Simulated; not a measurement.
# Zr3SeS2: a trial structure relaxed, part 2 of 3

Where does this trial cell of Zr3SeS2 go when cell and atoms are let free?

DFT PBE, scalar-relativistic, plane waves, PAW. The steps go on from the part before.

## Step 4: Final relaxation

input.yaml

```yaml
crystal:
  lattice:
    - [5.81628686, 0.0, 0.0]
    - [-2.90814343, 5.03705217, 0.0]
    - [0.0, 0.0, 4.46761002]
  atoms:
    - { symbol: Zr, position: [0.5, 0.0, 0.5] }
    - { symbol: Zr, position: [0.5, 0.5, 0.5] }
    - { symbol: Zr, position: [0.0, 0.5, 0.5] }
    - { symbol: Se, position: [0.0, 0.0, 0.0] }
    - { symbol: S, position: [0.66666667, 0.33333333, 0.0] }
    - { symbol: S, position: [0.33333333, 0.66666667, 0.0] }
basis:
  ecutwfc: 420
kpoints:
  mp_grid: { grid: [6, 6, 8] }
hamiltonian:
  xc: pbe
scf:
  occupations: { method: gaussian, width: 0.1 }
output:
  forces: true
  stress: true
  eigenvalues: true
  write_density: true
  write_potential: true
  elf: true
  volumetric_format: npy
relax:
  adjacent_minimum: "off"
  f_tol: 0.01
  max_steps: 80
  cell: { stress_tol: 0.05 }
```

Run with:

```bash
$ dft run input.yaml --threads 1 --pin off --max-ram 2560MiB --backend cpu --events-out ev --progress --plain --runs-dir out
```

Standard output:

```text
Warning: RAYON_NUM_THREADS=1 ignored (pool sized by the plan → 1); use --threads N
Engine: dft, x86_64-unknown-linux-gnu
Pseudopotentials: kind: paw
Pseudopotential: Zr, paw, valence charge 12, recommended cutoff 420 eV (normal), Zr.paw
Pseudopotential: Se, paw, valence charge 16, recommended cutoff 420 eV (normal), Se.paw
Pseudopotential: S, paw, valence charge 6, recommended cutoff 420 eV (normal), S.paw
Functional definition: PBE
  parameter kappa = 0.804
  parameter beta = 0.06672455060314922
  exchange = pbe_x(kappa = kappa, mu = beta*pi^2/3)
  correlation = pbe_c(beta = beta)
Crystal: 6 atoms, lattice volume = 130.887 Å³
Basis set: ecut = 420 eV, 2583 PW (Γ), exchange–correlation on 80×80×60 points (8 copies of the dense FFT grid, shifted against one another)
Bands: 39, of which v1, the nominal top of the filled ones, is band 32 counted from 1 (31 counted from 0)
Symmetry: 24 space group operations
Space group: P6/mmm (ITA 191), of the structure as read, at distance tolerance 5.1e-5 Å
k-points: 35 of 288
Non-local potential: Zr, projectors of the file, l = 0: 3, l = 1: 2, l = 2: 2, l = 3: 2
Non-local potential: Se, projectors of the file, l = 0: 2, l = 1: 2, l = 2: 3, l = 3: 1
Non-local potential: S, projectors of the file, l = 0: 2, l = 1: 2, l = 2: 2
PAW form: soft (Blöchl's): semilocal exchange-correlation on the pseudo side does not see the compensation charge
PAW one-centre angular grid: Zr, 590 points (default); XC on 64 Gauss nodes
PAW one-centre angular grid: Se, 590 points (default); XC on 64 Gauss nodes
PAW one-centre angular grid: S, 110 points (default); XC on 64 Gauss nodes
Initial density: superposition of atomic densities (neutral atoms: chi_scale 0, normalization atom), corrected by the library's trained network
Initial wavefunctions: pseudopotential atomic-orbital guess
Functional: x = pbe(κ = 0.804, μ = 0.2195149727645171), c = pbe(β = 0.06672455060314922)
SCF iter   1: F=—  HF=-19827.304196 eV  |F-HF|=—  |Δ(HF+E_count)|=         —  Δρ=7.24e-3  dr2=1.52e-1  ethr=1.77e-3  ⟨swp⟩=4.9  Hψ=5052  notcnv=0
preconditioner: auto → Kerker (q_TF=auto, 2.422 Å⁻¹)  [metal: Δε(μ)=0.075 eV  Ē_g=6.301 eV  σ=0.100 eV  W_gap=0.40  n_scr=26 (ndim 8)  ℏωp=17.8 eV  f_vac=0.000  D(μ)=3.92/eV (n_scr^D=26)]
SCF iter   2: F=—  HF=-19827.284571 eV  |F-HF|=—  |Δ(HF+E_count)|=   1.96e-2  Δρ=3.21e-3  dr2=1.87e-2  ethr=2.38e-4  ⟨swp⟩=1.0  Hψ=1646  notcnv=0
SCF iter   3: F=—  HF=-19827.282517 eV  |F-HF|=—  |Δ(HF+E_count)|=   2.05e-3  Δρ=1.33e-3  dr2=3.25e-3  ethr=2.93e-5  ⟨swp⟩=2.0  Hψ=2222  notcnv=0
SCF iter   4: F=—  HF=-19827.282253 eV  |F-HF|=—  |Δ(HF+E_count)|=   2.64e-4  Δρ=5.15e-4  dr2=5.61e-4  ethr=5.07e-6  ⟨swp⟩=2.0  Hψ=2336  notcnv=0
SCF iter   5: F=—  HF=-19827.282199 eV  |F-HF|=—  |Δ(HF+E_count)|=   5.34e-5  Δρ=1.85e-4  dr2=7.92e-5  ethr=8.76e-7  ⟨swp⟩=2.0  Hψ=1758  notcnv=0
SCF iter   6: F=—  HF=-19827.282270 eV  |F-HF|=—  |Δ(HF+E_count)|=   7.10e-5  Δρ=5.97e-5  dr2=9.62e-6  ethr=1.24e-7  ⟨swp⟩=2.3  Hψ=1801  notcnv=0
SCF iter   7: F=—  HF=-19827.282271 eV  |F-HF|=—  |Δ(HF+E_count)|=   5.87e-7  Δρ=1.90e-5  dr2=8.33e-7  ethr=1.50e-8  ⟨swp⟩=2.0  Hψ=1769  notcnv=0
SCF iter   8: F=-19827.282271 eV  HF=-19827.282271 eV  |F-HF|=1.63e-8  |Δ(HF+E_count)|=   7.51e-8  Δρ=4.52e-6  dr2=4.17e-8  ethr=1.56e-10  ⟨swp⟩=9.6  Hψ=9818  notcnv=0
SCF 1 converged in 8 iterations: F = -19827.282271 eV  dr2 = 4.17e-8
relax step   1: F+E_penalty+E_count = -19827.28227084 eV  Δ(F+E_penalty+E_count) = +0.000e0 eV  max|allowed force component| = 3.701e-17 eV/Å  Δτ_max = 0.0000 Å  P = -4.124 GPa  Ω = 130.887 Å³  (8 SCF iters, dr2 threshold 1.00e-7 eV, accepted)
Crystal: 6 atoms, lattice volume = 128.262 Å³
Basis set: ecut = 420 eV, 2487 PW (Γ), exchange–correlation on 80×80×60 points (8 copies of the dense FFT grid, shifted against one another)
Initial density: handed on by an earlier stage of this run
Initial wavefunctions: those handed on with the density
iter 1 solved again at ethr=5.23e-5 eV; its pass at ethr=3.10e-3 eV (dr2=3.35e-2 eV) is discarded
SCF iter   1: F=—  HF=-19828.410861 eV  |F-HF|=—  |Δ(HF+E_count)|=         —  Δρ=4.67e-3  dr2=3.40e-2  ethr=5.23e-5  ⟨swp⟩=1.4  Hψ=8062  notcnv=0
preconditioner: auto → Kerker (q_TF=auto, 2.430 Å⁻¹)  [metal: Δε(μ)=0.028 eV  Ē_g=6.502 eV  σ=0.100 eV  W_gap=0.15  n_scr=26 (ndim 8)  ℏωp=18.0 eV  f_vac=0.000  D(μ)=4.78/eV (n_scr^D=44)]
SCF iter   2: F=—  HF=-19828.405869 eV  |F-HF|=—  |Δ(HF+E_count)|=   4.99e-3  Δρ=2.76e-3  dr2=1.22e-2  ethr=5.23e-5  ⟨swp⟩=1.1  Hψ=1367  notcnv=0
SCF iter   3: F=—  HF=-19828.403475 eV  |F-HF|=—  |Δ(HF+E_count)|=   2.39e-3  Δρ=4.51e-4  dr2=5.20e-4  ethr=1.91e-5  ⟨swp⟩=2.1  Hψ=2303  notcnv=0
SCF iter   4: F=—  HF=-19828.403357 eV  |F-HF|=—  |Δ(HF+E_count)|=   1.19e-4  Δρ=2.72e-4  dr2=1.21e-4  ethr=8.12e-7  ⟨swp⟩=2.0  Hψ=2363  notcnv=0
SCF iter   5: F=—  HF=-19828.403333 eV  |F-HF|=—  |Δ(HF+E_count)|=   2.37e-5  Δρ=9.33e-5  dr2=1.97e-5  ethr=1.89e-7  ⟨swp⟩=2.0  Hψ=2355  notcnv=0
SCF iter   6: F=—  HF=-19828.403332 eV  |F-HF|=—  |Δ(HF+E_count)|=   1.15e-6  Δρ=3.01e-5  dr2=2.52e-6  ethr=3.08e-8  ⟨swp⟩=2.0  Hψ=2362  notcnv=0
SCF iter   7: F=-19828.403332 eV  HF=-19828.403332 eV  |F-HF|=4.40e-8  |Δ(HF+E_count)|=   2.37e-7  Δρ=1.11e-5  dr2=2.56e-7  ethr=9.37e-10  ⟨swp⟩=10.8  Hψ=10726  notcnv=0
the search or the solves at the SCF's close seem to have found levels that the self-consistency loop had missed (the run counts 1). By its estimate they hold under 1e-12 electrons; where the run keeps them, the occupations were computed again with them
SCF 2 converged in 7 iterations: F = -19828.403332 eV  dr2 = 2.56e-7
  Residual-converged pass: ⟨swp⟩=1.1  Hψ=1507  notcnv=0  max |occ|·‖R‖ = 7.1e-9 eV (tolerance 1.0e-8 eV)  dr2=2.56e-7  dr2_onsite=5.26e-8  max |Δocc| = 5.3e-11
relax step   2: F+E_penalty+E_count = -19828.40333159 eV  Δ(F+E_penalty+E_count) = -1.121e0 eV  max|allowed force component| = 1.773e-17 eV/Å  Δτ_max = 0.0000 Å  P = -2.774 GPa  Ω = 128.262 Å³  energy of the carried Pulay correction = +2.283e-4 eV  (7 SCF iters, dr2 threshold 6.00e-7 eV, accepted)
Crystal: 6 atoms, lattice volume = 124.940 Å³
Basis set: ecut = 420 eV, 2413 PW (Γ), exchange–correlation on 80×80×60 points (8 copies of the dense FFT grid, shifted against one another)
iter 1 solved again at ethr=9.43e-5 eV; its pass at ethr=3.10e-3 eV (dr2=6.04e-2 eV) is discarded
SCF iter   1: F=—  HF=-19829.148046 eV  |F-HF|=—  |Δ(HF+E_count)|=         —  Δρ=6.21e-3  dr2=6.05e-2  ethr=9.43e-5  ⟨swp⟩=1.1  Hψ=8688  notcnv=0
preconditioner: auto → Kerker (q_TF=auto, 2.440 Å⁻¹)  [metal: Δε(μ)=0.003 eV  Ē_g=6.739 eV  σ=0.100 eV  W_gap=0.02  n_scr=32 (ndim 8)  ℏωp=18.2 eV  f_vac=0.000  D(μ)=6.66/eV (n_scr^D=56)]
SCF iter   2: F=—  HF=-19829.138064 eV  |F-HF|=—  |Δ(HF+E_count)|=   9.98e-3  Δρ=3.34e-3  dr2=1.55e-2  ethr=9.43e-5  ⟨swp⟩=1.4  Hψ=1396  notcnv=0
SCF iter   3: F=—  HF=-19829.135451 eV  |F-HF|=—  |Δ(HF+E_count)|=   2.61e-3  Δρ=7.54e-4  dr2=1.06e-3  ethr=2.42e-5  ⟨swp⟩=2.0  Hψ=2340  notcnv=0
SCF iter   4: F=—  HF=-19829.135036 eV  |F-HF|=—  |Δ(HF+E_count)|=   4.16e-4  Δρ=3.63e-4  dr2=1.60e-4  ethr=1.66e-6  ⟨swp⟩=2.0  Hψ=2369  notcnv=0
SCF iter   5: F=—  HF=-19829.135074 eV  |F-HF|=—  |Δ(HF+E_count)|=   3.85e-5  Δρ=8.51e-5  dr2=1.41e-5  ethr=2.51e-7  ⟨swp⟩=2.0  Hψ=2214  notcnv=0
SCF iter   6: F=—  HF=-19829.135075 eV  |F-HF|=—  |Δ(HF+E_count)|=   6.79e-7  Δρ=2.25e-5  dr2=1.02e-6  ethr=2.21e-8  ⟨swp⟩=2.0  Hψ=2398  notcnv=0
SCF iter   7: F=-19829.135075 eV  HF=-19829.135075 eV  |F-HF|=2.85e-8  |Δ(HF+E_count)|=   7.97e-9  Δρ=5.88e-6  dr2=7.29e-8  ethr=9.37e-10  ⟨swp⟩=11.4  Hψ=11382  notcnv=0
SCF 3 converged in 7 iterations: F = -19829.135075 eV  dr2 = 7.29e-8
relax step   3: F+E_penalty+E_count = -19829.13507467 eV  Δ(F+E_penalty+E_count) = -7.317e-1 eV  max|allowed force component| = 8.250e-17 eV/Å  Δτ_max = 0.0000 Å  P = -0.173 GPa  Ω = 124.940 Å³  energy of the carried Pulay correction = +5.345e-4 eV  (7 SCF iters, dr2 threshold 6.00e-7 eV, accepted)
[... from here on, the SCF cycles and remarks between the steps are left out ...]
relax step   4: F+E_penalty+E_count = -19829.65895962 eV  Δ(F+E_penalty+E_count) = -5.239e-1 eV  max|allowed force component| = 1.465e-16 eV/Å  Δτ_max = 0.0000 Å  P = -3.519 GPa  Ω = 130.037 Å³  energy of the carried Pulay correction = -1.199e-5 eV  (7 SCF iters, dr2 threshold 6.00e-7 eV, accepted)
relax step   5: F+E_penalty+E_count = -19829.91759702 eV  Δ(F+E_penalty+E_count) = -2.586e-1 eV  max|allowed force component| = 7.247e-17 eV/Å  Δτ_max = 0.0000 Å  P = +1.191 GPa  Ω = 124.576 Å³  energy of the carried Pulay correction = +5.097e-4 eV  (7 SCF iters, dr2 threshold 6.00e-7 eV, accepted)
relax step   6: F+E_penalty+E_count = -19829.93248579 eV  Δ(F+E_penalty+E_count) = -1.489e-2 eV  max|allowed force component| = 3.547e-17 eV/Å  Δτ_max = 0.0000 Å  P = +0.155 GPa  Ω = 126.153 Å³  energy of the carried Pulay correction = +3.400e-4 eV  (6 SCF iters, dr2 threshold 6.00e-7 eV, accepted)
relax step   7: F+E_penalty+E_count = -19829.93316346 eV  Δ(F+E_penalty+E_count) = -6.777e-4 eV  max|allowed force component| = 1.156e-16 eV/Å  Δτ_max = 0.0000 Å  P = -0.091 GPa  Ω = 126.357 Å³  energy of the carried Pulay correction = +3.213e-4 eV  (5 SCF iters, dr2 threshold 6.00e-7 eV, accepted)
relax step   8: F+E_penalty+E_count = -19829.93320969 eV  Δ(F+E_penalty+E_count) = -4.623e-5 eV  max|allowed force component| = 9.252e-17 eV/Å  Δτ_max = 0.0000 Å  P = +0.004 GPa  Ω = 126.249 Å³  energy of the carried Pulay correction = +3.320e-4 eV  (6 SCF iters, dr2 threshold 4.42e-8 eV, accepted)
relax step   9: F+E_penalty+E_count = -19829.93629132 eV  Δ(F+E_penalty+E_count) = -3.082e-3 eV  max|allowed force component| = 9.252e-17 eV/Å  Δτ_max = 0.0000 Å  P = +0.030 GPa  Ω = 126.249 Å³  stress off target by 5.14e-2 GPa  SCF on the basis re-selected at this cell (its energy is not comparable with the rows above)  (7 SCF iters)
relax step  10: F+E_penalty+E_count = -19829.93630031 eV  Δ(F+E_penalty+E_count) = -8.991e-6 eV  max|allowed force component| = 1.480e-16 eV/Å  Δτ_max = 0.0000 Å  P = +0.000 GPa  Ω = 126.295 Å³  energy of the carried Pulay correction = -5.650e-6 eV  (5 SCF iters, dr2 threshold 6.61e-9 eV, accepted)
iter 1 solved again at ethr=1.20e-7 eV; its pass at ethr=3.10e-3 eV (dr2=7.69e-5 eV) is discarded
SCF iter   1: F=—  HF=-19829.936291 eV  |F-HF|=—  |Δ(HF+E_count)|=         —  Δρ=2.05e-6  dr2=5.20e-9  ethr=1.20e-7  ⟨swp⟩=3.0  Hψ=9274  notcnv=0
eigensolver tolerance schedule: the retry pair's looser diagonalisation over-reported the residual by 14790.24 of it (diagonalisation noise at 1.34 of the residual, at the tolerance the schedule requests for it); recorded, not acted on — ethr = c·dr2/N_el stays at c = 1.0e-1
preconditioner: auto → Kerker (q_TF=auto, 2.436 Å⁻¹)  [metal: Δε(μ)=0.082 eV  Ē_g=6.967 eV  σ=0.100 eV  W_gap=0.44  n_scr=32 (ndim 8)  ℏωp=18.1 eV  f_vac=0.000  D(μ)=4.49/eV (n_scr^D=32)]
SCF iter   2: F=—  HF=-19829.936307 eV  |F-HF|=—  |Δ(HF+E_count)|=   1.60e-5  Δρ=1.18e-6  dr2=2.13e-9  ethr=8.12e-12  ⟨swp⟩=2.5  Hψ=2599  notcnv=0
SCF iter   3: F=—  HF=-19829.936307 eV  |F-HF|=—  |Δ(HF+E_count)|=  4.40e-10  Δρ=5.27e-7  dr2=5.53e-10  ethr=3.33e-12  ⟨swp⟩=2.4  Hψ=1889  notcnv=0
SCF iter   4: F=-19829.936307 eV  HF=-19829.936307 eV  |F-HF|=1.82e-11  |Δ(HF+E_count)|=  7.28e-11  Δρ=2.27e-7  dr2=5.20e-11  ethr=1.00e-12  ⟨swp⟩=4.6  Hψ=6832  notcnv=0
SCF 11 converged in 4 iterations: F = -19829.936307 eV  dr2 = 5.20e-11
relax step  11: F+E_penalty+E_count = -19829.93630653 eV  Δ(F+E_penalty+E_count) = -6.222e-6 eV  max|allowed force component| = 1.480e-16 eV/Å  Δτ_max = 0.0000 Å  P = +0.000 GPa  Ω = 126.295 Å³  stress off target by 2.01e-3 GPa  SCF on the basis re-selected at this cell (its energy is not comparable with the rows above)  (4 SCF iters)
basis re-selected at this cell: Δ(F+E_penalty+E_count) = -6.222e-6 eV, ΔP = -0.000 GPa vs the last step (what re-selecting the basis moved, of the pressure what is left beyond the Pulay correction that the steps carried, after the strain that the cell walked since its last selection, with what the two solves' SCF thresholds leave and, on support functions, any second-order correction that the steps lacked; it is no measure of the basis error at this ecutwfc). This SCF's stress stands 2.01e-3 GPa from its target on what of the cell is left free (relax.cell.stress_tol is 5.00e-2 GPa) and its largest allowed force component is 1.48e-16 eV/Å (relax.f_tol is 1.00e-2 eV/Å): within both
SCF converged after 4 iterations
Free energy (F): -19829.936307 eV
Harris-Foulkes:  -19829.936307 eV  (|F-HF|=1.82e-11)
Internal energy: -19829.913864 eV  (E = F + TS)
E sigma→0 (E₀):  -19829.925085 eV
Entropy (-TS):   -0.022442 eV (-3.740 meV/atom)
Fermi energy:    12.371751 eV
--- Per-component energies (eV) ---
  E_band       = -657.502091
  E_kinetic    = 1340.758095
  E_local      = -4596.678870  (includes V_loc(G=0)·N_el)
  E_nonlocal   = -298.226806
  E_hartree    = 1890.576086
  E_xc         = -786.702152
  E_vxc        = -850.579637  (∫ρ·V_xc dr)
  E_paw        = -11975.312075  (= ΣΔE_a)
  E_vpaw       = -33.926569  (= ΣTr[D̂ρ^β])
  E_aug_tail   = -0.000526  (compensation charges beyond the density's cutoff)
  E_ewald      = -5404.327617
  E_smearing   = -0.022442  (= −TS)
  E_closure    = -0.000000  (closes the sum)
  Σ components = -19829.936307   (vs F -19829.936307, Δ=0.00e0)
--- Forces (eV/Å), atoms counted from 1 ---
  atom   1  Zr     0.00000000     0.00000000     0.00000000
  atom   2  Zr    -0.00000000     0.00000000     0.00000000
  atom   3  Zr     0.00000000     0.00000000     0.00000000
  atom   4  Se     0.00000000     0.00000000     0.00000000
  atom   5  S     -0.00000000    -0.00000000     0.00000000
  atom   6  S     -0.00000000     0.00000000    -0.00000000
  max |Σ_I F_I| component: 1.39e-17 eV/Å
--- Stress (GPa, compression-positive) ---
        0.001045      -0.000000       0.000000
       -0.000000       0.001045       0.000000
        0.000000       0.000000      -0.002008
  P = ⅓ Tr σ = 0.0000 GPa (0.000 kbar)
--- Band table (eV; the first three rows and the last of 35) ---
  k-point 0: bands = ["-37.2310", "-37.1488", "-37.1488", "-35.5525", "-35.5525", "-35.5493", "-35.5486", "-35.5486", "-15.8421", "-15.4286", "-15.4286", "-15.3260", "-15.2059", "-15.2059", "-15.0658", "-14.9521", "-14.9521", "-3.0686", "-1.5663", "-0.4197", "5.5380", "5.5380", "5.8934", "7.5536", "7.5536", "8.4487", "9.0527", "10.2787", "10.2787", "10.6365", "10.6365", "11.4166", "11.9578", "12.2110", "12.2110", "13.9847", "13.9847", "14.4043", "14.4043"]
  k-point 1: bands = ["-37.2289", "-37.1470", "-37.1470", "-35.5525", "-35.5525", "-35.5492", "-35.5487", "-35.5487", "-15.8278", "-15.4245", "-15.4245", "-15.3704", "-15.2368", "-15.2368", "-15.0638", "-14.9488", "-14.9488", "-2.9041", "-1.7230", "-0.3489", "5.7695", "5.7695", "6.1124", "7.2527", "7.3176", "7.3176", "10.1142", "10.1377", "10.1377", "10.5177", "10.7267", "10.7267", "12.5320", "12.7391", "12.7391", "14.0666", "14.0666", "14.3238", "14.3238"]
  k-point 2: bands = ["-37.2238", "-37.1426", "-37.1426", "-35.5525", "-35.5525", "-35.5488", "-35.5488", "-35.5488", "-15.7929", "-15.4753", "-15.4147", "-15.4147", "-15.3106", "-15.3106", "-15.0590", "-14.9407", "-14.9407", "-2.4750", "-2.0733", "-0.1666", "5.8234", "6.3935", "6.3935", "6.6189", "6.8176", "6.8176", "9.2774", "10.0143", "10.0143", "10.8719", "10.8719", "11.4826", "13.0803", "13.3788", "13.3788", "14.2349", "14.2349", "14.2607", "14.6462"]
  k-point 34: bands = ["-37.1767", "-37.1767", "-37.1364", "-35.5525", "-35.5525", "-35.5489", "-35.5489", "-35.5482", "-15.5175", "-15.5175", "-15.4255", "-15.4255", "-15.4133", "-15.3158", "-15.1506", "-15.1506", "-15.0209", "-2.1186", "-2.1186", "0.0012", "5.6199", "5.6199", "6.8142", "6.8142", "7.0272", "7.1207", "8.4182", "10.4032", "10.4032", "11.3541", "11.7058", "11.7058", "12.5004", "12.9454", "12.9454", "13.2902", "13.2902", "14.3788", "14.6956"]
--- Relaxed structure (9 steps of the walk, 9 accepted, 2 SCFs on fresh bases) ---
  F+E_penalty+E_count = -19829.93630653 eV   max|allowed force component| = 1.480e-16 eV/Å   (the final SCF, on the basis selected at the relaxed cell)
  cell:  # Å, volume = 126.2954 Å³
    - [6.368053463997519, 1.8385377412703549e-35, -1.8385377412703543e-34]
    - [-3.1840267319987596, 5.514896072479345, -9.337722565165263e-18]
    - [-2.8244375967084935e-34, -8.282086716876533e-18, 3.5961962647583263]
  atoms:
    - { symbol: Zr, position: [0.5, 9.62964972193618e-35, 0.5000000000000001] }
    - { symbol: Zr, position: [0.5, 0.5000000000000001, 0.5000000000000001] }
    - { symbol: Zr, position: [5.588659288092944e-17, 0.5000000000000001, 0.5000000000000001] }
    - { symbol: Se, position: [2.55267999038634e-35, -2.0345671672617026e-35, -1.2863390593538723e-36] }
    - { symbol: S, position: [0.6666666666666667, 0.33333333333333337, -9.62964972193618e-35] }
    - { symbol: S, position: [0.33333333333333337, 0.6666666666666667, -1.925929944387236e-34] }
```

It took 3.3 min on 1 thread of Intel Xeon Platinum 8259CL at 2.50GHz (Skylake/Cascade Lake), shared host; peak memory 0.52 GiB.

Step by step:

```csv
step,E - E(step 1) (eV/cell),largest force component (eV/Å),pressure (GPa),volume (Å³)
1,0.0000,0.0000,-4.12,130.89
2,-1.1211,0.0000,-2.77,128.26
3,-1.8528,0.0000,-0.17,124.94
4,-2.3767,0.0000,-3.52,130.04
5,-2.6353,0.0000,1.19,124.58
6,-2.6502,0.0000,0.16,126.15
7,-2.6509,0.0000,-0.09,126.36
8,-2.6509,0.0000,0.00,126.25
9,-2.6540,0.0000,0.03,126.25
10,-2.6540,0.0000,0.00,126.30
11,-2.6540,0.0000,0.00,126.30
```

Step 1 is the start. Steps 9, 11 each repeat the geometry before them on a plane-wave basis chosen anew, so the energy can jump there without any move.

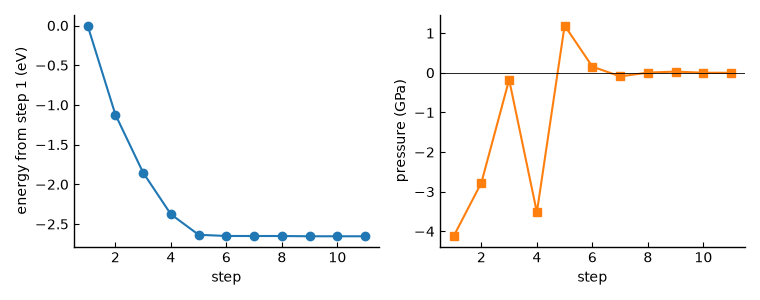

Energy and pressure along the relaxation.

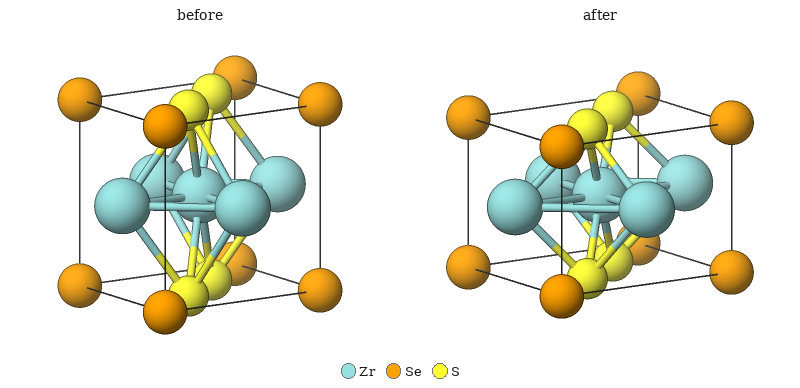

Before and after, at one scale.

|  | before | after | change |
| --- | --- | --- | --- |
| a (Å) | 5.816 | 6.368 | +9.5 % |
| b (Å) | 5.816 | 6.368 | +9.5 % |
| c (Å) | 4.468 | 3.596 | -19.5 % |
| volume (Å³/atom) | 21.81 | 21.05 | -3.5 % |
| shortest distance (Å) | 2.794 | 2.571 | -8.0 % |
| space group (0.01 Å) | P6/mmm | P6/mmm | same |

Forces and stress were held to the start's 24 operations: a distortion of lower symmetry was not tested.

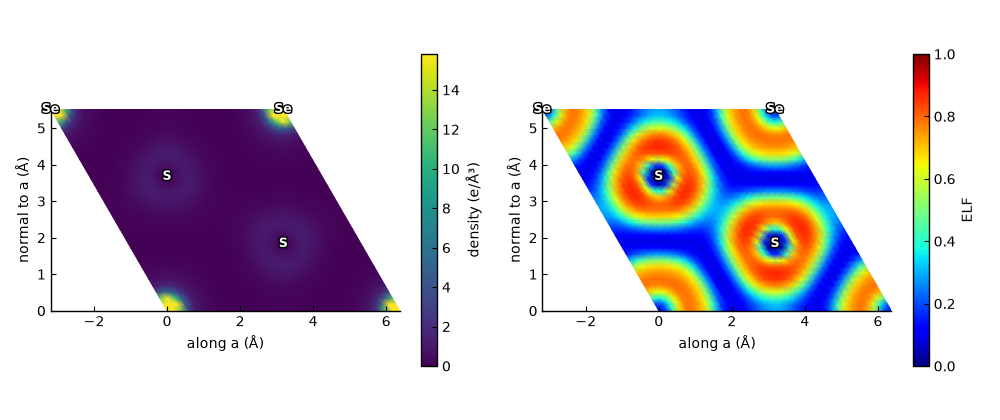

Density (left) and ELF (right) in a lattice plane of the grid's cell (edges 6.37 and 6.37 Å, at 1.000 of the third edge), which holds Se and S. Only atoms in the plane are labelled; the density scale stops at 15.82 e/Å³. Both are smooth fields of the valence electrons: close to the nuclei they are not physical.

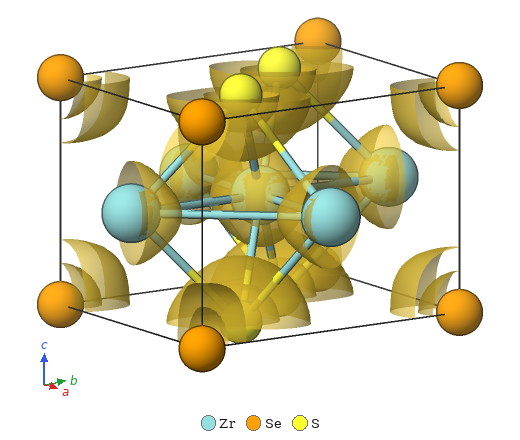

Surface of ELF = 0.74, drawn in one cell.

The highest ELF values outside the cores: 0.87 in the shell around S, 0.8 Å from S; 0.80 in the shell around Se, 0.8 Å from Se.

[end of part 2 of 3]
